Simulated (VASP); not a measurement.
# Bands of TlBr along high-symmetry lines

TlBr in the cubic space group Fm3̄m; a = 6.684 Å. The bands below were computed with LDA in VASP (10 × 10 × 10 k-points). Zero is the top of the valence band.

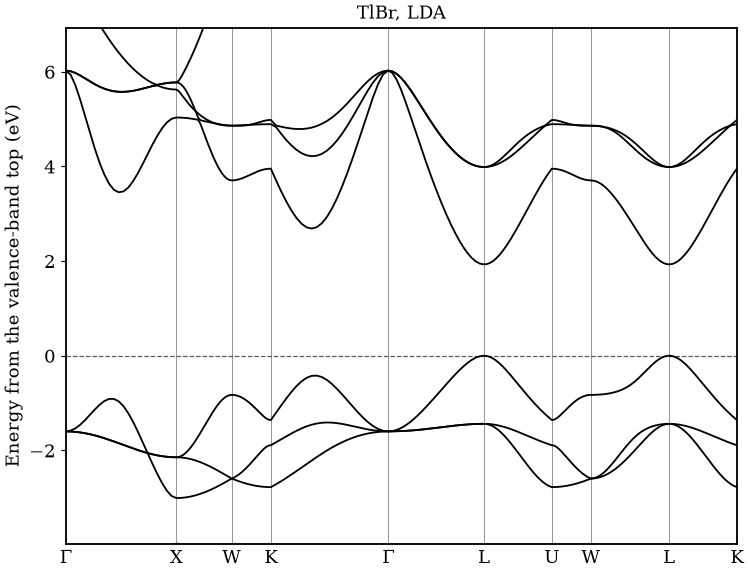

**Where on the path is the highest filled state?** At L.

**Where is the bottom of the conduction band?** At L.

**Is the gap on this path direct, and how large is it?** Direct, 1.93 eV.

Gaps from LDA tend to fall short of measured ones, often by a third or more. The run leaves out spin–orbit coupling, which for Tl splits and shifts bands noticeably. TlBr normally takes another structure (Pm3̄m).

Run time: 55 s on 4 MPI ranks of AMD EPYC 7R43 (Zen 3), shared host (VASP, SCF and bands, LDA, TlBr, 2 atoms, k-mesh 10×10×10, cutoff 400 eV).
